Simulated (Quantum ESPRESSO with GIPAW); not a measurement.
# Polymorphs of BN and their 15N parameters

All values are calculated: GIPAW with PBEsol, plane-wave PAW files from pslibrary 1.0.0 recipes, without spin-orbit coupling and without the macroscopic shape term, which differs by a few ppm between crystals (Quantum ESPRESSO with GIPAW, a patched development version). 

Some cells are computed entries of the Materials Project and may be hypothetical forms.

3 structures of BN from crystal databases, some of which may be hypothetical or stable only far from ambient conditions:

```
form          space group  atoms in the primitive cell     its edges (Å)       geometry               N sites
   A  F-43m (Qingsongite)                            2  2.56, 2.56, 2.56       as given  bound to B4 (1 atom)
   B                  R3m                            2  3.67, 3.67, 3.67  atoms relaxed  bound to B3 (1 atom)
   C                 Fmm2                            2  4.11, 2.50, 3.71  atoms relaxed  bound to B3 (1 atom)
```

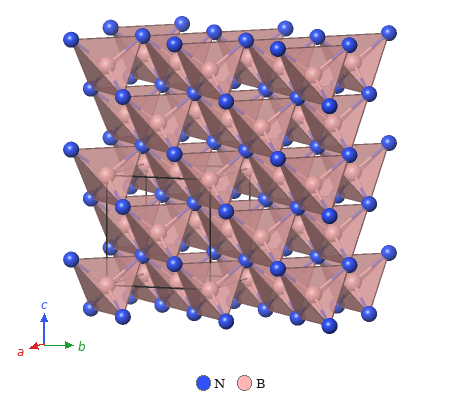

Form A (nitrogen blue, boron pink). 1×2×2 conventional cells are drawn. Some periodic images of atoms are drawn too.

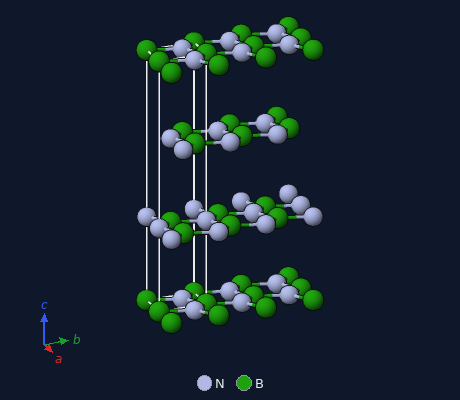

Form B (nitrogen light blue, boron green). Bonds to atoms that aren't drawn are left out. 2×3×1 conventional cells are drawn. Some periodic images of atoms are drawn too.

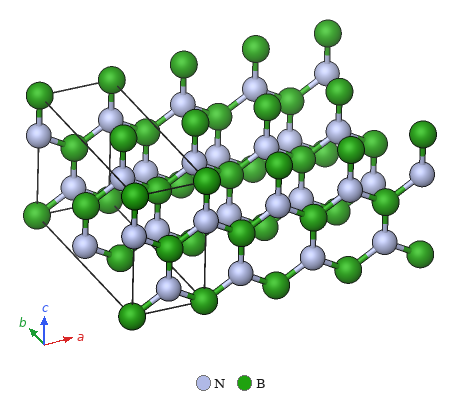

Form C (nitrogen light blue, boron green). 4×1×1 conventional cells are drawn. Some periodic images of atoms are drawn too.

One of them gives these 15N lines:

```
σ_iso (ppm)  relative area  span (ppm)
      193.1              1         0.0
```

Q: Which of the structures gives this set of lines?

Form A (F-43m). The calculated lines of all forms:

```
form  σ_iso (ppm)  relative area  span (ppm)
   A        193.1              1         0.0
   B        105.6              1       225.3
   C        106.0              1       226.4
```

What tells it apart: from B, the span (0 against 225 ppm); from C, the span (0 against 226 ppm).

Measured cost of this study's runs, whether or not they are used above (PBEsol, BN, 2 atoms, k-mesh 9×9×9, cutoff 55 Ry), on shared hosts:

| program | run | hardware | runs | wall time |
| --- | --- | --- | --- | --- |
| Quantum ESPRESSO's pw.x | SCF | 4 MPI ranks of Arm Neoverse V1 | 2 | 2.2 to 7.5 s each |
| Quantum ESPRESSO's gipaw.x | NMR shieldings | 4 MPI ranks of Arm Neoverse V1 | 2 | 11 to 71 s each |
| Quantum ESPRESSO's pw.x | SCF | 4 MPI ranks of Arm Neoverse V2 | 1 | 6 s |
| Quantum ESPRESSO's gipaw.x | NMR shieldings | 4 MPI ranks of Arm Neoverse V2 | 1 | 47 s |

Each time is that of one step. Some steps read the files of earlier runs, which need not all be listed here.

[Logs are printed without paths, hosts, clocks, repeated set-up lines and the standing remarks that a program may print on its own settings, such as how far it seeks lower states.]

[Hosts, paths, dates, database ids (printed as entryN), source tags and the programs' standing remarks are cut or masked in the printed files.]

[This study's Quantum ESPRESSO runs used a patched development version (8.0dev).]
